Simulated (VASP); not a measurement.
# Gap of GeS, level by level, part 5 of 5

Wanted: bands and gap of GeS from one functional after another. LASPH is on for some levels and off for others; the table marks which. The start is a cell from a database of measured crystal structures.

VASP 6.6.1, plane waves and PAW; the level of theory is named at each step.

So far, least gap on mesh and path (eV): step 2 (bands, level LDA, k 2×4×3) 1.03; step 6 (bands, level AM05, k 2×4×3) 1.06; step 8 (bands, level HSE06, k 2×4×3) 1.67; step 9 (bands, level HSEsol, k 2×4×3) 1.62; step 10 (bands, level PBE0, k 2×4×3) 2.34.

### 11. Bands with PBE + SOC

This step: PBE, spin-orbit coupling; plane waves and PAW (Ge_d, S) (VASP 6.6.1).

Spin-orbit coupling needs spinors and the noncollinear program, where each band holds one electron.

File INCAR:

```
SYSTEM = GeS
PREC = Accurate
ENCUT = 410
EDIFF = 1E-06
NELM = 100
ISMEAR = 0
SIGMA = 0.02
LREAL = .FALSE.
ALGO = Normal
GGA = PE
LNONCOLLINEAR = .TRUE.
MAGMOM = 0 0 0 0 0 0 0 0 0 0 0 0 0 0 0 0 0 0 0 0 0 0 0 0
NBANDS = 98
GGA_COMPAT = .FALSE.
LASPH = .TRUE.
LSORBIT = .TRUE.
LORBIT = 11
LWAVE = .FALSE.
LCHARG = .FALSE.
KPAR = 4
NCORE = 2
```

File POSCAR:

```
GeS
1.0
   10.4810000000      0.0000000000      0.0000000000
    0.0000000000      3.6460000000      0.0000000000
    0.0000000000      0.0000000000      4.2990000000
Ge S
4 4
Direct
    0.1221000000      0.2500000000      0.1277000000
    0.3779000000      0.7500000000      0.6277000000
    0.6221000000      0.2500000000      0.3723000000
    0.8779000000      0.7500000000      0.8723000000
    0.8495000000      0.2500000000      0.5023000000
    0.6505000000      0.7500000000      0.0023000000
    0.3495000000      0.2500000000      0.9977000000
    0.1505000000      0.7500000000      0.4977000000
```

File KPOINTS:

```
Automatic mesh
0
Gamma
2 5 4
0 0 0
```

File KPOINTS_OPT:

```
Line mode
12
Line-mode
Reciprocal
  0.00000000   0.00000000   0.00000000 GAMMA
  0.00000000   0.50000000   0.00000000 X

  0.00000000   0.50000000   0.00000000 X
  0.00000000   0.50000000   0.50000000 S

  0.00000000   0.50000000   0.50000000 S
  0.00000000   0.00000000   0.50000000 Y

  0.00000000   0.00000000   0.50000000 Y
  0.00000000   0.00000000   0.00000000 GAMMA

  0.00000000   0.00000000   0.00000000 GAMMA
  0.50000000   0.00000000   0.00000000 Z

  0.50000000   0.00000000   0.00000000 Z
  0.50000000   0.50000000   0.00000000 U

  0.50000000   0.50000000   0.00000000 U
  0.50000000   0.50000000   0.50000000 R

  0.50000000   0.50000000   0.50000000 R
  0.50000000   0.00000000   0.50000000 T

  0.50000000   0.00000000   0.50000000 T
  0.50000000   0.00000000   0.00000000 Z

  0.00000000   0.00000000   0.50000000 Y
  0.50000000   0.00000000   0.50000000 T

  0.50000000   0.50000000   0.00000000 U
  0.00000000   0.50000000   0.00000000 X

  0.00000000   0.50000000   0.50000000 S
  0.50000000   0.50000000   0.50000000 R
```

The projector-augmented-wave data sets are Ge_d and S (PBE family, release 64).

On the command line:

```bash
> mpirun -np 8 vasp_ncl
```

Numbers of over 12 decimals in the logs are rounded to 6 here.

What it wrote:

```text
[banner, memory and clock lines left out]
running    8 mpi-ranks, on    1 nodes
[...]
LDA part: xc-table for (Slater+PW92), standard interpolation
 POSCAR, INCAR and KPOINTS ok, starting setup
[...]
entering main loop
       N       E                     dE             d eps       ncg     rms          rms(c)
DAV:   1     0.110082362987E+04    0.11008E+04   -0.28345E+04  4588   0.327E+03
DAV:   2     0.209827604879E+03   -0.89100E+03   -0.84656E+03  3528   0.100E+03
DAV:   3    -0.933373172673E+01   -0.21916E+03   -0.20538E+03  3904   0.246E+02
DAV:   4    -0.361666890223E+02   -0.26833E+02   -0.26097E+02  4296   0.931E+01
[...]
DAV:  12    -0.366100461737E+02    0.76268E-05   -0.58080E-05  4384   0.458E-02    0.178E-02
DAV:  13    -0.366100487404E+02   -0.25667E-05   -0.13961E-05  3402   0.148E-02    0.955E-03
DAV:  14    -0.366100485231E+02    0.21727E-06   -0.49792E-06  3798   0.134E-02
   1 F= -.36610049E+02 E0= -.36610049E+02  d E =-.387174E-17  mag=    -0.0000     0.0000     0.0000
 Start KPOINTS_OPT (optional k-point list driver)
k-point batch [1-18\144]
       N       E                     dE             ncg
DAV:   1     0.593101882735E+04   -0.17678E+05     4618
DAV:   2    -0.101609269896E+05   -0.16092E+05     3528
DAV:   3    -0.139550634300E+05   -0.37941E+04     3816
DAV:   4    -0.144363131778E+05   -0.48125E+03     4248
[...]
DAV:   9    -0.144591850187E+05   -0.32490E-04     3408
DAV:  10    -0.144591850207E+05   -0.20326E-05     3084
DAV:  11    -0.144591850208E+05   -0.12014E-06     2496
[...]
k-point batch [127-144\144]
       N       E                     dE             ncg
DAV:   1     0.599484796195E+04   -0.36733E+05     4640
DAV:   2    -0.103592796364E+05   -0.16354E+05     3528
DAV:   3    -0.142413678697E+05   -0.38821E+04     3844
DAV:   4    -0.146895577147E+05   -0.44819E+03     4230
[...]
DAV:   9    -0.147095294945E+05   -0.55665E-04     3468
DAV:  10    -0.147095294978E+05   -0.32388E-05     3000
DAV:  11    -0.147095294979E+05   -0.15622E-06     2454
```

Elapsed: 5.2 min, on 8 MPI ranks of Intel Xeon 6975P-C (Granite Rapids), shared host; peak memory 3.7 GiB.

From OUTCAR (step 11):

```text
  Total        2.1154185      2.5564716      2.0675328      0.0000000      0.0000000      0.0000000
  in kB       20.6309887     24.9324367     20.1639753      0.0000000      0.0000000      0.0000000
  external PRESSURE =      21.9091336 kB  Pullay stress =       0.0000000 kB

 POSITION                                       TOTAL-FORCE (eV/Angst)
 -----------------------------------------------------------------------------------
      1.27973      0.91150      0.54898        -0.075174     -0.000000     -0.112983
      3.96077      2.73450      2.69848         0.075174      0.000000     -0.112983
      6.52023      0.91150      1.60052        -0.075174      0.000000      0.112983
      9.20127      2.73450      3.75002         0.075174      0.000000      0.112983
      8.90361      0.91150      2.15939         0.045970      0.000000     -0.108533
      6.81789      2.73450      0.00989        -0.045970     -0.000000     -0.108533
      3.66311      0.91150      4.28911         0.045970      0.000000      0.108533
      1.57739      2.73450      2.13961        -0.045970      0.000000      0.108533
 -----------------------------------------------------------------------------------
    total drift:                                0.000000      0.000000     -0.000000

  FREE ENERGIE OF THE ION-ELECTRON SYSTEM (eV)
  ---------------------------------------------------
  free  energy   TOTEN  =       -36.6100485231 eV

  energy  without entropy=      -36.6100485231  energy(sigma->0) =      -36.61004852

 magnetization (x)
# of ion       s       p       d       tot
------------------------------------------
    1        0.000   0.000   0.000   0.000
    2        0.000   0.000   0.000   0.000
    3        0.000   0.000   0.000   0.000
    4        0.000   0.000   0.000   0.000
    5        0.000   0.000   0.000   0.000
    6        0.000   0.000   0.000   0.000
    7        0.000   0.000   0.000   0.000
    8        0.000   0.000   0.000   0.000
--------------------------------------------------
tot          0.000   0.000   0.000   0.000

 magnetization (y)
# of ion       s       p       d       tot
------------------------------------------
    1        0.000   0.000  -0.000   0.000
    2       -0.000  -0.000   0.000  -0.000
    3       -0.000  -0.000   0.000  -0.000
    4        0.000   0.000  -0.000   0.000
    5       -0.000  -0.000   0.000  -0.000
    6        0.000   0.000   0.000   0.000
    7        0.000   0.000   0.000   0.000
    8       -0.000  -0.000   0.000  -0.000
--------------------------------------------------
tot          0.000   0.000   0.000   0.000

 magnetization (z)
# of ion       s       p       d       tot
------------------------------------------
    1        0.000   0.000   0.000   0.000
    2        0.000   0.000   0.000   0.000
    3        0.000   0.000   0.000   0.000
    4        0.000   0.000   0.000   0.000
    5        0.000   0.000   0.000   0.000
    6        0.000   0.000   0.000   0.000
    7        0.000   0.000   0.000   0.000
    8        0.000   0.000   0.000   0.000
--------------------------------------------------
tot          0.000   0.000   0.000   0.000

[... 1 part as in an earlier step ...]

[... 2 further parts left out ...]
[key lines of the parts left out:]
E-fermi :   5.0952
```

LASPH is switched on together with spin-orbit coupling, so the change from the scalar run holds both.

Electronic bands along the path, in eV, zero at the valence-band top; v1 is the highest filled band, c1 the lowest empty one:

```
    point     v4     v3     v2     v1    c1    c2    c3    c4
        Γ  -0.84  -0.84   0.00   0.00  1.12  1.12  2.58  2.58
        X  -1.11  -1.11  -1.11  -1.11  1.56  1.56  1.56  1.56
        S  -1.38  -1.38  -1.38  -1.38  3.15  3.15  3.15  3.15
        Y  -0.18  -0.18  -0.18  -0.18  1.72  1.72  1.72  1.72
        Γ  -0.84  -0.84   0.00   0.00  1.12  1.12  2.58  2.58
        Z  -0.36  -0.36  -0.36  -0.36  2.41  2.41  2.41  2.41
        U  -1.47  -1.47  -1.47  -1.47  1.81  1.81  1.81  1.81
        R  -1.42  -1.42  -1.42  -1.42  2.82  2.82  2.82  2.82
        T  -0.21  -0.21  -0.21  -0.21  1.70  1.70  1.70  1.70
        Z  -0.36  -0.36  -0.36  -0.36  2.41  2.41  2.41  2.41
jump to Y  -0.18  -0.18  -0.18  -0.18  1.72  1.72  1.72  1.72
        T  -0.21  -0.21  -0.21  -0.21  1.70  1.70  1.70  1.70
jump to U  -1.47  -1.47  -1.47  -1.47  1.81  1.81  1.81  1.81
        X  -1.11  -1.11  -1.11  -1.11  1.56  1.56  1.56  1.56
jump to S  -1.38  -1.38  -1.38  -1.38  3.15  3.15  3.15  3.15
        R  -1.42  -1.42  -1.42  -1.42  2.82  2.82  2.82  2.82
```

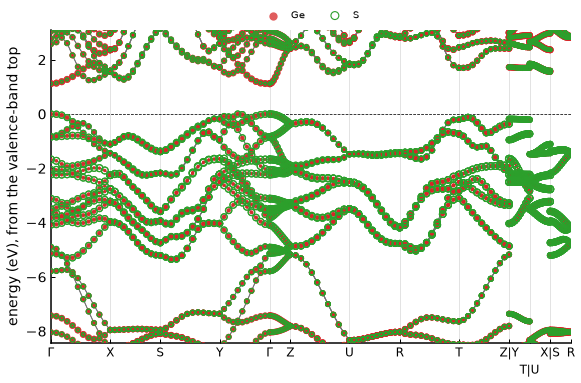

Electronic bands along the path; dots are coloured as in the legend, and their area grows with the weight.

The gap is 1.12 eV, direct. That is the gap of PBE again, on another mesh; this run took 8.2 times the core time.

### 12. The ladder as a table

This step: ladder of functionals on one cell; plane waves and PAW (VASP 6.6.1).

Derived from the runs above.

A gap of 0 means none; cost is the wall time of each run, as given at its step, times its ranks, without the set-up around it; LASPH differs between rows, which moves results and costs too. Results by level, by row:

| level | gap (eV) | least direct gap (eV) | pressure (GPa) | cost (core minutes) | LASPH |
| --- | --- | --- | --- | --- | --- |
| LDA | 1.027 | 1.027 | -2.61 | 5.07 | off |
| PBEsol | 1.042 | 1.042 | -1.12 | 5.07 | off |
| PBE | 1.114 | 1.115 | 2.25 | 5.07 | off |
| TB-mBJ | 1.557 | 1.59 | - | 7.33 | on |
| AM05 | 1.063 | 1.064 | -0.85 | 6.27 | off |
| HSE06 | 1.668 | 1.712 | - | 173 | on |
| HSEsol | 1.617 | 1.656 | - | 202 | on |
| PBE0 | 2.339 | 2.393 | - | 221 | on |
| PBE + SOC | 1.118 | 1.119 | 2.19 | 41.6 | on |

### 13. What came out

```yaml
gap_lda: 1.03 eV
gap_pbesol: 1.04 eV
gap_pbe: 1.11 eV
gap_tb_mbj: 1.56 eV
gap_am05: 1.06 eV
gap_hse06: 1.67 eV
gap_hsesol: 1.62 eV
gap_pbe0: 2.34 eV
gap_pbe_soc: 1.12 eV
```

**Reading.** For GeS, without spin-orbit coupling, the functional decides between a gap of 1.03 eV (LDA) and 2.34 eV (PBE0), while across these levels the cost spans a factor of 44. HSE06 moves the gap by +0.55 eV from PBE, at about 34 times the core time, though on fewer points of the path. PBE0 and HSE06 hold the same share of exact exchange; keeping its long-range part moves the gap by +0.67 eV, a figure that converges slowly with the mesh. Spin-orbit coupling changes the PBE gap by +0.00 eV (the two runs use different meshes). TB-mBJ lands -0.11 eV from HSE06 at 4.2 % of its cost. The levels disagree on whether the gap is direct: it is with LDA, PBEsol, PBE, AM05 and PBE + SOC. All levels use one geometry, and one mesh but for spin-orbit runs, kept coarse to afford the hybrids, so no gap here is fully converged. Costs come from a shared host, and the hybrids use PRECFOCK = Fast. These are single-particle gaps of a static lattice, without excitons or temperature. LASPH is on for some levels and off for others, so differences between them are not the functional's alone. The spin-orbit shifts include the switch to LASPH.

[Lines on the potential files, build, host, timing and source positions are cut from VASP's logs without a mark.]

[Logs are printed without paths, hosts, clocks, repeated set-up lines and the standing remarks that a program may print on its own settings, such as how far it seeks lower states.]

[Hosts, paths, dates, database ids (printed as entryN), source tags and the programs' standing remarks are cut or masked in the printed files.]

[A measured line is paired with the nearest computed mode of its activity, which favours agreement.]

[In band tables of VASP the shares of atoms and orbitals are scaled to a sum of 1 inside the atoms' spheres.]
